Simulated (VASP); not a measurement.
# P on the N site in a supercell of GaN, part 2 of 2

Wanted: what P on the N site costs in GaN and how the lattice relaxes round it. The start is a cell from a database of measured crystal structures.

VASP 6.6.1, plane waves and PAW; the level of theory is named at each step.

So far. Step 6 (Reference Ga): The run ended after 3 ionic steps, 0.001 eV below its first step, once forces and stress met EDIFFG = -0.02. Step 6 (Reference Ga): Energy at zero smearing: -13.35485 eV.

The database entry behind the starting cell differs from later determinations by our own check (about 0.3 % short, ideal inner coordinate), so it need not match the best structure at ambient conditions.

## (7) The defect cell

This step: PBEsol; plane waves and PAW (Ga, P, N) (VASP 6.6.1).

System of this step: Ga36PN35. The cell holds 72 atoms: 36 Ga, 1 P and 35 N. Cell: a = 9.652 Å, b = 9.652 Å, c = 10.473 Å, α = 90.0°, β = 90.0°, γ = 120.0°. It derives from GaN. Nearest the centre at fractional (0.222, 0.111, 0.438): P37 at 0.07 Å, Ga23 at 1.94 Å, Ga1 at 1.95 Å, Ga25 at 2.00 Å, Ga19 at 2.01 Å, N55 at 3.17 Å, N43 at 3.17 Å, N56 at 3.18 Å.

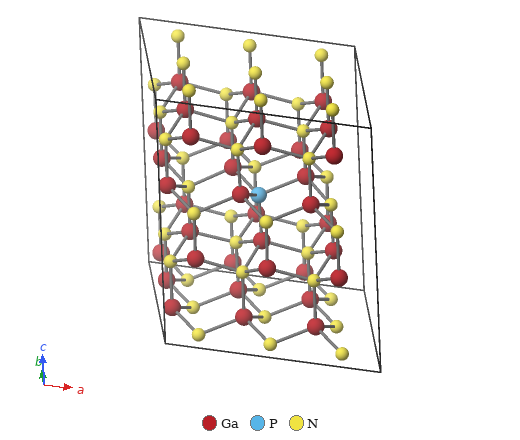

The cell of this step (gallium red, phosphorus blue, nitrogen yellow). Some periodic images of atoms are drawn too.

Atoms within 3.3 Å of the defect's centre start slightly displaced, with symmetry off, so that a distortion can develop. The atoms relax at the host's fixed cell.

File INCAR:

```
SYSTEM = Ga36PN35
PREC = Normal
ENCUT = 400
EDIFF = 1E-05
NELM = 120
ISMEAR = 0
SIGMA = 0.05
LREAL = Auto
ALGO = Fast
GGA = PS
NBANDS = 200
LORBIT = 11
LWAVE = True
LCHARG = .TRUE.
NCORE = 8
IBRION = 2
NSW = 50
ISIF = 2
EDIFFG = -0.03
POTIM = 0.4
MAXMIX = 40
ISYM = 0
```

File POSCAR:

```
Ga36PN35
1.0
    9.6519319482      0.0000000000      0.0000000000
   -4.8259659741      8.3588182626      0.0000000000
    0.0000000000      0.0000000000     10.4725957030
Ga P N
36 1 35
Direct
    0.2223759500      0.1106369800      0.2514216500
    0.2215870100      0.1091885800      0.7506229100
    0.2222222200      0.4444444400      0.2495870800
    0.2222222200      0.4444444400      0.7495870800
    0.2222222200      0.7777777800      0.2495870800
    0.2222222200      0.7777777800      0.7495870800
    0.5555555600      0.1111111100      0.2495870800
    0.5555555600      0.1111111100      0.7495870800
    0.5555555600      0.4444444400      0.2495870800
    0.5555555600      0.4444444400      0.7495870800
    0.5555555600      0.7777777800      0.2495870800
    0.5555555600      0.7777777800      0.7495870800
    0.8888888900      0.1111111100      0.2495870800
    0.8888888900      0.1111111100      0.7495870800
    0.8888888900      0.4444444400      0.2495870800
    0.8888888900      0.4444444400      0.7495870800
    0.8888888900      0.7777777800      0.2495870800
    0.8888888900      0.7777777800      0.7495870800
    0.1078157000      0.2236403200      0.5008184800
    0.1111111100      0.2222222200      0.9995870800
    0.1111111100      0.5555555600      0.4995870800
    0.1111111100      0.5555555600      0.9995870800
    0.1184022400      0.8936277000      0.5014013900
    0.1111111100      0.8888888900      0.9995870800
    0.4464561000      0.2200045400      0.5048064500
    0.4444444400      0.2222222200      0.9995870800
    0.4444444400      0.5555555600      0.4995870800
    0.4444444400      0.5555555600      0.9995870800
    0.4444444400      0.8888888900      0.4995870800
    0.4444444400      0.8888888900      0.9995870800
    0.7777777800      0.2222222200      0.4995870800
    0.7777777800      0.2222222200      0.9995870800
    0.7777777800      0.5555555600      0.4995870800
    0.7777777800      0.5555555600      0.9995870800
    0.7777777800      0.8888888900      0.4995870800
    0.7777777800      0.8888888900      0.9995870800
    0.2159217100      0.1124978000      0.4362467400
    0.2222222200      0.1111111100      0.9379129200
    0.2230189300      0.4417226400      0.4419834900
    0.2222222200      0.4444444400      0.9379129200
    0.2261849000      0.7808072000      0.4381294700
    0.2222222200      0.7777777800      0.9379129200
    0.5515972100      0.1120387000      0.4362842400
    0.5555555600      0.1111111100      0.9379129200
    0.5590435400      0.4491907800      0.4378730600
    0.5555555600      0.4444444400      0.9379129200
    0.5555555600      0.7777777800      0.4379129200
    0.5555555600      0.7777777800      0.9379129200
    0.8892376100      0.1098229600      0.4324654600
    0.8888888900      0.1111111100      0.9379129200
    0.8888888900      0.4444444400      0.4379129200
    0.8888888900      0.4444444400      0.9379129200
    0.8896331300      0.7773970800      0.4345162800
    0.8888888900      0.7777777800      0.9379129200
    0.1090399600      0.2213746600      0.1931164300
    0.1111117600      0.2225331000      0.6836530200
    0.1111111100      0.5555555600      0.1879129200
    0.1111111100      0.5555555600      0.6879129200
    0.1127439000      0.8883426600      0.1836907900
    0.1108366700      0.8819442700      0.6872255900
    0.4419373300      0.2184793700      0.1896692800
    0.4430378200      0.2206542900      0.6894020700
    0.4444444400      0.5555555600      0.1879129200
    0.4444444400      0.5555555600      0.6879129200
    0.4444444400      0.8888888900      0.1879129200
    0.4444444400      0.8888888900      0.6879129200
    0.7777777800      0.2222222200      0.1879129200
    0.7777777800      0.2222222200      0.6879129200
    0.7777777800      0.5555555600      0.1879129200
    0.7777777800      0.5555555600      0.6879129200
    0.7777777800      0.8888888900      0.1879129200
    0.7777777800      0.8888888900      0.6879129200
```

File KPOINTS:

```
Automatic mesh
0
Gamma
2 2 1
0 0 0
```

PAW data sets: Ga, P and N (PBE family, release 64).

Command:

```console
$ mpirun -np 8 vasp_std
```

Elapsed: 15 min, on 8 MPI ranks of Intel Xeon Platinum 8488C (Sapphire Rapids), shared host; peak memory 1.5 GiB; 2 h of CPU time.

The steps of the relaxation (22 of 29):

```csv
step,energy less that of the first step (eV),largest force (eV/Å)
1,0.0000,8.7668
2,-2.6958,2.7144
4,-3.4606,0.5659
5,-3.4606,0.5638
6,-3.5448,0.3262
8,-3.5836,0.1690
9,-3.5865,0.2303
10,-3.6032,0.1342
12,-3.6126,0.0847
13,-3.6128,0.1004
14,-3.6162,0.0687
16,-3.6171,0.0699
17,-3.6171,0.0450
18,-3.6174,0.0518
20,-3.6176,0.0469
21,-3.6176,0.0471
22,-3.6177,0.0500
24,-3.6178,0.0307
25,-3.6178,0.0309
26,-3.6179,0.0447
28,-3.6180,0.0369
29,-3.6180,0.0274
```

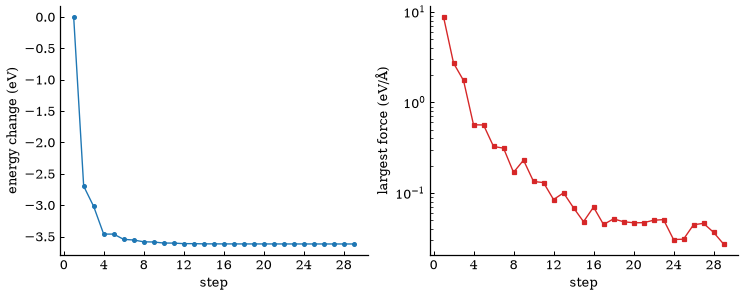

Energy and largest force along the relaxation.

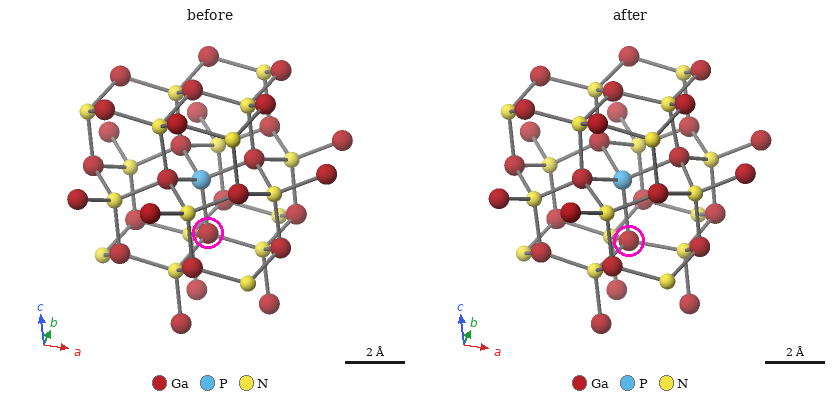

Before and after: the atoms that start within 5 Å of the centre. Ga1, which moves most, is ringed if it is among them.

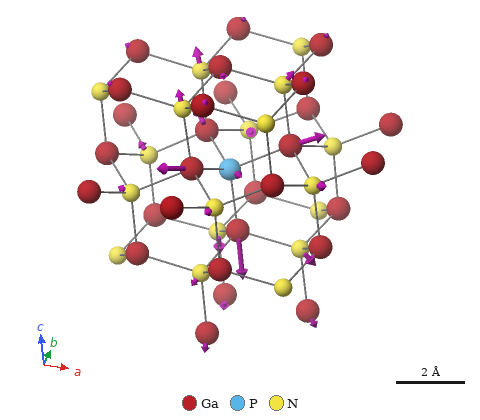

Displacements in the relaxation near the centre, exaggerated; the longest in the cell stands for 0.31 Å.

The atoms that moved most (Å):

```csv
atom,dx,dy,dz,length
Ga1,-0.005,0.003,-0.312,0.312
Ga23,-0.046,-0.247,0.078,0.263
Ga25,0.149,0.122,0.042,0.197
Ga19,-0.144,0.093,0.085,0.192
N55,-0.025,0.030,-0.141,0.146
N56,-0.034,0.016,0.122,0.128
N61,0.046,0.054,-0.104,0.126
N60,-0.029,0.016,0.084,0.090
```

This step gave:

- electronic cycles: 150
- electrons: 288
- free energy (TOTEN): -465.2093 eV
- Fermi energy: 3.368 eV

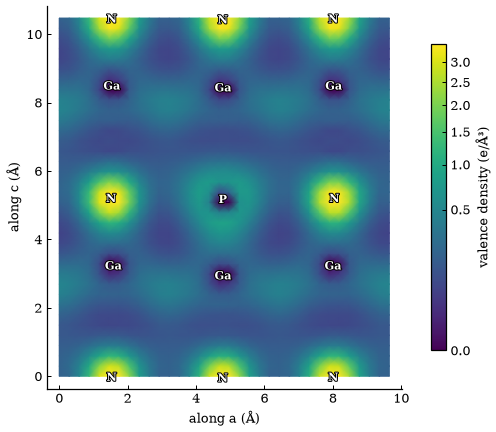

Valence density in the ac plane at fractional y = 0.111, through the centre, with atoms of Ga and P and N within 0.45 Å of it. It is the smooth field of the valence electrons, not physical close to the nuclei. The colour scale is stretched toward low values.

The run ended after 29 ionic steps, 3.618 eV below its first step, once the forces on the free atoms met EDIFFG = -0.03.

The 4 first neighbours (Ga) lie 1.97 Å from the site in the perfect crystal and 2.21 Å on average after the relaxation (+12.5 %).

## (8) Putting the energies together

This step: point defect, PBEsol; plane waves and PAW (VASP 6.6.1).

Derived from the runs above.

This step gave:

```yaml
formation_energy_of_the_neutral_defect: 2.490 eV
gap_of_the_host: 1.746 eV
host_formation_enthalpy: -0.6105 eV/atom
```

E_f is E(defect cell) less E(perfect cell), corrected for the atoms exchanged with their references.

References, in eV an atom: P -5.758 (crystal Cmce), N -8.508 (N2 molecule) and Ga -3.339 (crystal Cmce). They were run at the supercell's cutoff and functional, without U, and count both elements from their own phases.

By charge state:

```csv
charge,"formation energy, Fermi level at the valence-band top (eV)",of which image charge (eV),shift of the far core potentials (eV),moment (μB),largest move from the displaced start (Å)
0,2.490,0.000,0.129,no spin,0.31
```

The potential shift aligns the single-particle levels and is not added to the energies; levels within 0.4 eV of an edge, or in cells whose shift exceeds 0.2 eV, are left out, since at this cell size they may be band states; some may be the defect's own.

## (9) Summary of results

```json
{
 "formation energy at charge 0": "2.490 eV",
 "gap of the host": "1.75 eV",
 "host formation enthalpy": "-0.611 eV/atom"
}
```

P on the N site costs 2.49 eV with the Fermi level at the valence-band top, with every exchanged atom at the energy of its element. The 4 first neighbours (Ga) lie 1.97 Å from the site in the perfect crystal and 2.21 Å on average after the relaxation (+12.5 %). The supercell of 72 atoms is small, so interactions between images remain.

Calculation against experiment:

```
                  quantity  measured           PBEsol
    lattice constant a (Å)     3.189   3.217 (+0.9 %)
    lattice constant c (Å)     5.186   5.236 (+1.0 %)
band gap (direct gap) (eV)       3.4  1.76 (-1.64 eV)
```

Measured values from arxiv:1710.05670 (2017) and arxiv:2008.11387 (2020).

Verdict: The lattice constant a is off by +0.9 %: fair agreement. The lattice constant c is off by +1.0 %: fair agreement. The band gap is off by -1.64 eV: a clear miss. Local and semilocal functionals usually give gaps below the measured ones. Zero-point and thermal motion shift the measured gap. The grades are ours: good and fair within 0.7 and 1.5 % for the lattice constant a and 0.8 and 2 % for the lattice constant c. For lattice constants the calculation has a static lattice, without zero-point motion or thermal expansion. As a rule both would widen the computed cell, so the excess over experiment is if anything larger than shown.

[Lines on the potential files, build, host, timing and source positions are cut from VASP's logs without a mark.]

[Logs are printed without paths, hosts, clocks, repeated set-up lines and the standing remarks that a program may print on its own settings, such as how far it seeks lower states.]

[Hosts, paths, dates, database ids (printed as entryN), source tags and the programs' standing remarks are cut or masked in the printed files.]

[Runs that stopped without an error message from VASP are left out.]

[In band tables of VASP the shares of atoms and orbitals are scaled to a sum of 1 inside the atoms' spheres.]
